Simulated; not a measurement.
# Run report: SiAsNH₆, single-point calculation

- system: SiAsNH₆, SMILES N[AsH][SiH3]
- method: RKS wB97M-V/def2-SVP

The geometry comes from this level: PBE0-D4/def2-TZVP.

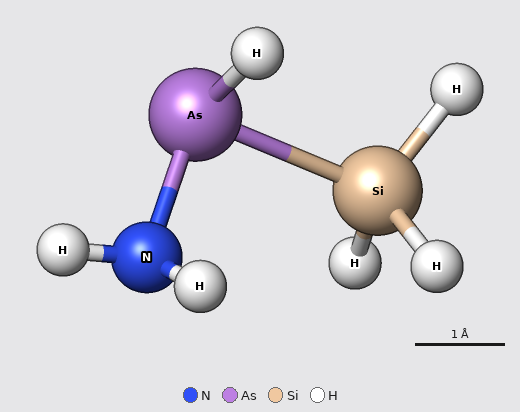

Figure 1. The structure as given in the input (ball-and-stick view, seen at a tilt). Bond lengths as drawn: As–H 1.54 Å, As–N 1.86 Å, As–Si 2.37 Å, H–N 1.01 Å and H–Si 1.48 to 1.49 Å.

### Input file
```yaml
crystal:
  periodic: [false, false, false]
  atoms:
    - {symbol: N, position_ang: [-1.101086, 0.718983, -1.145642]}
    - {symbol: As, position_ang: [0.735085, 0.438144, -0.988942]}
    - {symbol: Si, position_ang: [0.557260, -1.064698, 0.828624]}
    - {symbol: H, position_ang: [-1.303717, 1.291361, -1.954264]}
    - {symbol: H, position_ang: [-1.525332, 1.144265, -0.332311]}
    - {symbol: H, position_ang: [1.144072, 1.592639, -0.059758]}
    - {symbol: H, position_ang: [1.889510, -1.194007, 1.477890]}
    - {symbol: H, position_ang: [0.123928, -2.393315, 0.326652]}
    - {symbol: H, position_ang: [-0.431220, -0.579672, 1.830649]}
basis:
  gaussian: {orbitals: def2-SVP}
hamiltonian: {xc: {name: wB97M-V}}
output: {orbitals: {seedname: orbitals}}
```

Run on 4 CPU threads, shared host.

### Output
```
Functional definition: wB97M-V
  name "wB97M-V"
  cite "Mardirossian & Head-Gordon, J. Chem. Phys. 144, 214110 (2016) doi:10.1063/1.4952647"
  cite "Becke, J. Chem. Phys. 107, 8554 (1997) doi:10.1063/1.475007"
  cite "Vydrov & Van Voorhis, J. Chem. Phys. 133, 244103 (2010) doi:10.1063/1.3521275"
  # Of w^i u^j: cxij and so on, Table III.
  parameter omega = 0.3/bohr
  parameter cx = 0.15
  parameter cx01 = 1.007
  parameter cx10 = 0.259
  parameter css00 = 0.443
  parameter css04 = -1.437
  parameter css10 = -4.535
  parameter css20 = -3.390
  parameter css43 = 4.278
  parameter cos00 = 1.000
  parameter cos10 = 1.358
  parameter cos20 = 2.924
  parameter cos21 = -8.812
  parameter cos60 = -1.390
  parameter cos61 = 9.142
  parameter b = 6.0
  parameter c = 0.01
  gx(w, u) = 1 - cx + cx01*u + cx10*w
  gss(w, u) = css00 + css04*u^4 + css10*w + css20*w^2 + css43*w^4*u^3
  gos(w, u) = cos00 + cos10*w + (cos20 + cos21*u)*w^2 + (cos60 + cos61*u)*w^6
  exchange = spin_sum(e_x_unif_sr(omega)*gx(b97_w, b97_u_x)) + cx*exact_x_sr(omega) + exact_x_lr(omega)
  correlation = spin_sum(e_c_pw_mod_same_spin*gss(b97_w, b97_u_same))
      + integral(e_c_pw_mod_opposite_spin*gos(b97_w_opposite, b97_u_opposite)) + vv10(b, c)
934 factors; integrals over basis functions are off by at most 1.2e-3 eV
299 factors; integrals over basis functions are off by at most 7.1e-6 eV
mean field evaluation 1: about -70287.1574 eV, gradient 3.9e1 eV
mean field evaluation 2: about -70286.9132 eV, gradient 4.0e1 eV
mean field evaluation 4: about -70290.1874 eV, gradient 4.3e-1 eV
mean field evaluation 8: about -70290.2306 eV, gradient 2.8e-2 eV
mean field evaluation 16: about -70290.2306 eV, gradient 5.9e-5 eV
mean field -70290.23058658 eV, -2583.1183296273 hartree, gradient 5.9e-5 eV, S^2 0.000000; 0 other end points of the search recorded, 0 dependent functions left out
reference -70290.23062755 eV, -2583.1183311329 hartree; 30, 30 occupied and 64, 64 virtual orbitals, 934 factors
Total energy: -70290.23062755 eV, -2583.1183311329 hartree
```

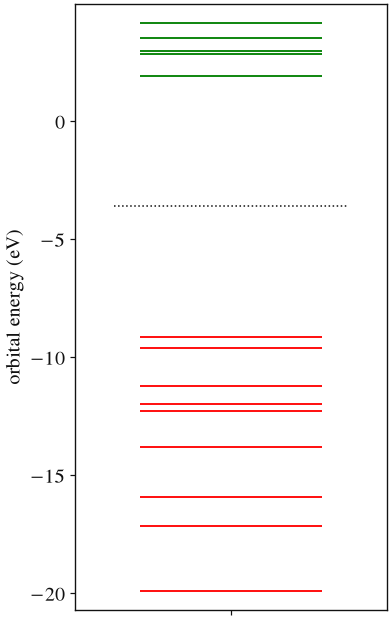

Figure 2. Orbital energies near the frontier; the dotted line parts filled from empty levels, and levels within 0.02 eV of each other stand side by side. Highest filled −9.13 eV, lowest empty 1.91 eV, 11.04 eV apart.

### Key numbers

```tsv
quantity	value
outcome	converged
total energy	−70290.2306 eV
SCF solution under orbital rotations	stable
HOMO	−9.13 eV
LUMO	1.91 eV
wall time	2.8 s (CPU time 8.5 s)
peak memory	0.29 GiB
```
